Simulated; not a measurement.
**Cost against accuracy in the optics of Ba2HN**

Aim: to see which settings the spectrum of Ba2HN depends on, and what each costs.

Calculated with an electronic-structure code; DFT, PBE, plane-wave PAW, default files, scalar-relativistic, independent-particle optical response without local fields.

**1. The structure**

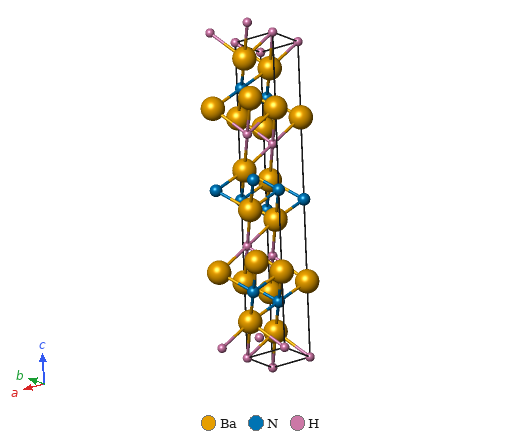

The starting structure, seen from a free direction (barium orange, nitrogen blue, hydrogen pink). 1×2×1 cells are drawn. This picture shows the conventional cell, with its axes. Bonds to atoms that aren't drawn are left out. Some periodic images of atoms are drawn too.

Coordinates:

```cif
data_structure
_symmetry_space_group_name_H-M 'P 1'
_symmetry_Int_Tables_number 1
_cell_length_a 7.2156
_cell_length_b 7.2156
_cell_length_c 7.2156
_cell_angle_alpha 32.398
_cell_angle_beta 32.398
_cell_angle_gamma 32.398
_cell_volume 95.89
loop_
_atom_site_label
_atom_site_type_symbol
_atom_site_fract_x
_atom_site_fract_y
_atom_site_fract_z
_atom_site_occupancy
Ba1 Ba 0.75996 0.75996 0.75996 1
Ba2 Ba 0.24004 0.24004 0.24004 1
N3 N 0.50000 0.50000 0.50000 1
H4 H 0.00000 0.00000 0.00000 1
```

**2. Spectrum**

The spectrum is a sum over vertical transitions between filled and empty bands at the fixed density, so many empty bands are needed.

The input, input.yaml:

```yaml
crystal:
  lattice:
    - [2.013, 1.1622060919, 6.831]
    - [-2.013, 1.1622060919, 6.831]
    - [0.0, -2.3244121838, 6.831]
  atoms:
    - { symbol: Ba, position: [0.75996, 0.75996, 0.75996] }
    - { symbol: Ba, position: [0.24004, 0.24004, 0.24004] }
    - { symbol: "N", position: [0.5, 0.5, 0.5] }
    - { symbol: H, position: [0.0, 0.0, 0.0] }
kpoints:
  mp_grid: { grid: [7, 7, 7] }
scf:
  occupations: { method: fixed }
hamiltonian:
  xc: pbe
  pseudopotentials: { kind: paw }
output:
  optics:
    e_range: [0, 20]
    de: 0.05
    sigma: 0.15
    nscf_kmesh: { grid: [8, 8, 8] }
    bands: { spectra_wanted_up_to: 20 }
```

The run is started by

```console
$ dft run input.yaml --threads 4 --pin off --max-ram 8192MiB --backend cpu --events-out ev --progress --plain --runs-dir out
```

Numbers of over 12 decimals in the logs are rounded to 6 here.

Output:

```text
[...]
Crystal: 4 atoms, lattice volume = 95.888 Å³
Basis set: ecut = 420 eV, 1895 PW (Γ), FFT grids on a1−a3, a2−a3, a3
Bands: 17, of which v1, the nominal top of the filled ones, is band 13 counted from 1 (12 counted from 0)
[...]
Space group: R-3m (ITA 166), of the structure as read, at distance tolerance 4.6e-5 Å
k-points: 44 of 343
[...]
preconditioner: auto → Resta (q_TF=auto, 2.195 Å⁻¹)  ε∞=3.7  [insulator: Δε(μ)=1.212 eV  Ē_g=10.911 eV  n_scr=22 (ndim 8)  ℏωp=17.8 eV  f_vac=0.000  ε∞_Penn≈3.7]
[...]
SCF 1 converged in 10 iterations: F = -12300.989849 eV  dr2 = 4.33e-13
[...]
SCF converged after 10 iterations
Free energy (F): -12300.989849 eV
[...]
Fermi energy:    7.741249 eV
[...]
(head of the table of spectra)
# eps_inf(xx yy zz) = 7.239655 7.239655 7.251082
# eps_inf_bands = all
# eps_inf_summed_bands(xx yy zz) = 7.211792 7.211792 7.222612
# eps_inf_completed(xx yy zz) = 7.239655 7.239655 7.251082
# k_sum = mesh_cells
# eps2_relative_error = 0.0022
# eps_inf_relative_error = 0.0037
# f_sum_n_eff(xx yy zz) = 23.468049 23.468049 23.450694 of n_electrons = 26.000000
# f_sum_n_eff_momentum_only(xx yy zz) = 21.264590 21.264590 21.225445
# n_bands = 57
# n_bands_set_by = photon_energy
# valid_up_to_ev = 21.170429
# evaluated_top_ev = 51.700000
# all_electron_strengths = true
# band_completion = completed
# lanczos_steps = 10
# wanted_up_to_ev = 20.000000
# change_inside_cells = 0.0003 (estimated)
```

The job ended after 29 s (4 threads of Intel Xeon Platinum 8488C (Sapphire Rapids), shared host; peak memory 1.4 GiB; 1.9 min of CPU time).

Numbers from this step:

- electronic dielectric constant ε∞, mean over x, y and z (by symmetry where fewer were run): 7.243
- absorption onset, first axis (α over 10⁴ cm⁻¹, or the direct gap if that lies higher): 1.378 eV
- main peak of Im epsilon, first axis: 3.088 eV
- photocurrent from vertical transitions in a film 500 nm thick on a perfect mirror (two passes), AM1.5G, no front reflection, all carriers collected: 32.55 mA/cm²
- least direct gap on the mesh: 1.378 eV
- bands summed: 57
- spectra valid up to: 21.17 eV
- program's estimate of the k-sum error in Im epsilon: 0.22 %
- electrons in the f-sum: 23.47

The Im ε has structure finer than the step of the table below, so its rows give means over 1 eV, whole bins alone (the curve runs from 0 to 20 eV). Peaks (eV: height): E ∥ x or y 3.1: 7.30, 4.8: 6.75, 13.7: 3.20, 15.2: 2.66; E ∥ z 2.4: 13.0, 6.8: 5.62, 14.3: 3.55.

The Im ε by photon energy; means over each step:

| photon energy (eV) | E ∥ x or y | E ∥ z |
| --- | --- | --- |
| 1 | 0.122 | 0.133 |
| 2 | 4.17 | 5.23 |
| 3 | 6.56 | 7.08 |
| 4 | 5.15 | 3.09 |
| 5 | 5.77 | 3.72 |
| 6 | 4.01 | 5.30 |
| 7 | 3.27 | 5.16 |
| 8 | 2.52 | 2.47 |
| 9 | 1.74 | 1.29 |
| 10 | 1.34 | 0.974 |
| 11 | 0.525 | 0.369 |
| 12 | 0.804 | 0.531 |
| 13 | 0.972 | 0.804 |
| 14 | 2.62 | 2.71 |
| 15 | 2.23 | 2.13 |
| 16 | 2.30 | 2.46 |
| 17 | 1.93 | 2.23 |
| 18 | 1.98 | 2.16 |
| 19 | 2.06 | 2.33 |

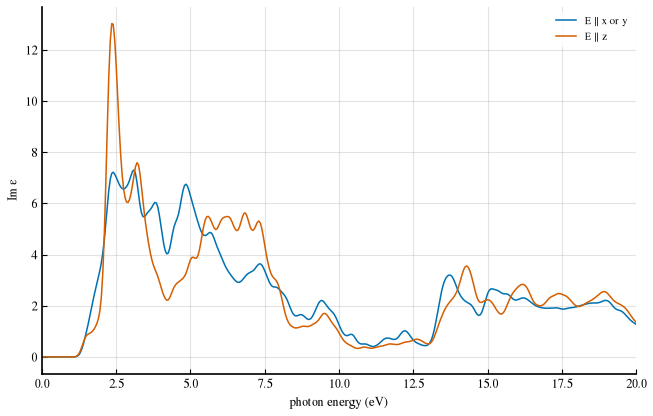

Im ε, plotted against photon energy.

**3. Spin-orbit coupling**

Does spin-orbit coupling matter here? It needs spinor wave functions, so it costs several times more.

This step: DFT, PBE, plane-wave PAW, default files, with spin-orbit coupling, independent-particle optical response without local fields.

input.yaml, as its differences from that of step 2:

```diff
@@ -16,3 +16,6 @@
   xc: pbe
-  pseudopotentials: { kind: paw }
+  pseudopotentials: { kind: paw_fr }
+magnetization:
+  noncollinear: true
+  spin_orbit: true
 output:
```

Output:

```text
[...]
Crystal: 4 atoms, lattice volume = 95.888 Å³
Basis set: ecut = 420 eV, 1895 PW (Γ), FFT grids on a1−a3, a2−a3, a3
Bands: 34, of which v1, the nominal top of the filled ones, is band 26 counted from 1 (25 counted from 0)
[...]
k-points: 44 of 343
[...]
SCF 1 converged in 11 iterations: F = -12310.513708 eV  dr2 = 2.48e-12
[...]
SCF converged after 11 iterations
Magnetization: |M| = 0.0000 μB,  M = (+0.0000, +0.0000, +0.0000) μB
[...]
Free energy (F): -12310.513708 eV
[...]
Fermi energy:    7.753354 eV
[...]
(head of the table of spectra)
# eps_inf(xx yy zz) = 7.248411 7.248411 7.270366
# eps_inf_bands = all
# eps_inf_summed_bands(xx yy zz) = 7.220488 7.220488 7.241817
# eps_inf_completed(xx yy zz) = 7.248411 7.248411 7.270366
# k_sum = mesh_cells
# eps2_relative_error = 0.0017
# eps_inf_relative_error = 0.0037
# f_sum_n_eff(xx yy zz) = 23.467260 23.467260 23.449310 of n_electrons = 26.000000
# f_sum_n_eff_momentum_only(xx yy zz) = 21.231333 21.231333 21.192266
# n_bands = 114
# n_bands_set_by = photon_energy
# valid_up_to_ev = 21.168657
# evaluated_top_ev = 51.650000
# all_electron_strengths = true
# band_completion = completed
# lanczos_steps = 10
# wanted_up_to_ev = 20.000000
# change_inside_cells = 0.0003 (estimated)
```

It took 3.6 min on 4 threads; peak memory 4.5 GiB.

Numbers from this step:

```
electronic dielectric constant ε∞, mean over x, y and z (by symmetry where fewer were run)                                                          : 7.256
absorption onset, first axis (α over 10⁴ cm⁻¹, or the direct gap if that lies higher)                                                               : 1.368 eV
main peak of Im epsilon, first axis                                                                                                                 : 2.389 eV
photocurrent from vertical transitions in a film 500 nm thick on a perfect mirror (two passes), AM1.5G, no front reflection, all carriers collected : 32.86 mA/cm²
least direct gap on the mesh                                                                                                                        : 1.368 eV
bands summed                                                                                                                                        : 114
program's estimate of the k-sum error in Im epsilon                                                                                                 : 0.17 %
```

The Im ε, E ∥ x or y has structure finer than the step of the table below, so its rows give means over 1 eV, whole bins alone (the curve runs from 0 to 20 eV). Peaks (eV: height): base run 3.1: 7.30, 4.8: 6.75, 13.7: 3.20, 15.2: 2.66; spin-orbit coupling 2.4: 7.26, 4.8: 6.77, 15.6: 2.60.

The runs together, line E ∥ x or y. Im ε, E ∥ x or y against photon energy; means over each step:

| photon energy (eV) | base run | spin-orbit coupling |
| --- | --- | --- |
| 1 | 0.122 | 0.132 |
| 2 | 4.17 | 4.21 |
| 3 | 6.56 | 6.53 |
| 4 | 5.15 | 5.14 |
| 5 | 5.77 | 5.76 |
| 6 | 4.01 | 4.01 |
| 7 | 3.27 | 3.26 |
| 8 | 2.52 | 2.53 |
| 9 | 1.74 | 1.71 |
| 10 | 1.34 | 1.37 |
| 11 | 0.525 | 0.583 |
| 12 | 0.804 | 0.825 |
| 13 | 0.972 | 1.80 |
| 14 | 2.62 | 1.66 |
| 15 | 2.23 | 2.26 |
| 16 | 2.30 | 2.20 |
| 17 | 1.93 | 2.04 |
| 18 | 1.98 | 1.94 |
| 19 | 2.06 | 1.86 |

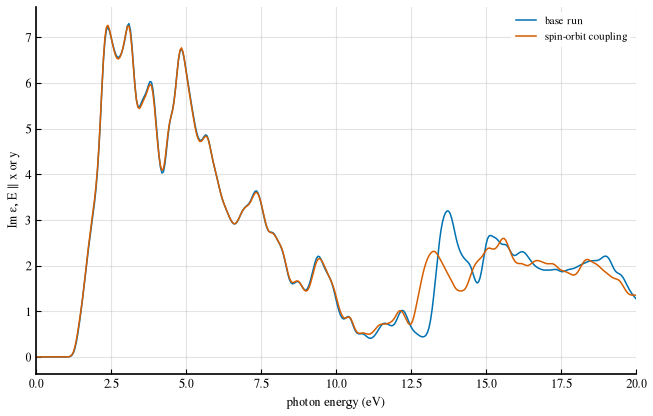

Im ε, E ∥ x or y, plotted against photon energy.

ε∞ hardly moves (7.243 to 7.256), the least direct gap goes from 1.38 to 1.37 eV, the onset goes from 1.38 to 1.37 eV and the main peak, at 3.09 eV before, now lies at 2.39 eV (another peak of like height takes the lead), at 7.4 times the base run's time.

**4. Results**

| Property | Result |
| --- | --- |
| electronic dielectric constant ε∞, mean over x, y and z (by symmetry where fewer were run) (independent particles) | 7.24 |
| absorption onset, first axis (α over 10⁴ cm⁻¹, or the direct gap if that lies higher) | 1.38 eV |
| main peak of Im epsilon, first axis | 3.09 eV |
| photocurrent from vertical transitions in a film 500 nm thick on a perfect mirror (two passes), AM1.5G, no front reflection, all carriers collected | 32.6 mA/cm² |

**Reading.** ε∞ changes by under 1 % in “spin-orbit coupling”. Absorption passes 10⁴ cm⁻¹ from the direct gap on, 1.38 eV, in the infrared, so it absorbs across the visible. Excitons and phonon-assisted transitions are missing, and so are local fields; PBE gaps are as a rule too small, which pulls the onset down and ε∞ up. In the base run ε includes the program's bounded estimate of what the bands above those summed add. Spin-orbit coupling is left out of the base run although heavy atoms are present.

[Logs are printed without paths, hosts, clocks, repeated set-up lines and the standing remarks that a program may print on its own settings, such as how far it seeks lower states.]

[Hosts, paths, dates, database ids (printed as entryN), source tags and the programs' standing remarks are cut or masked in the printed files.]
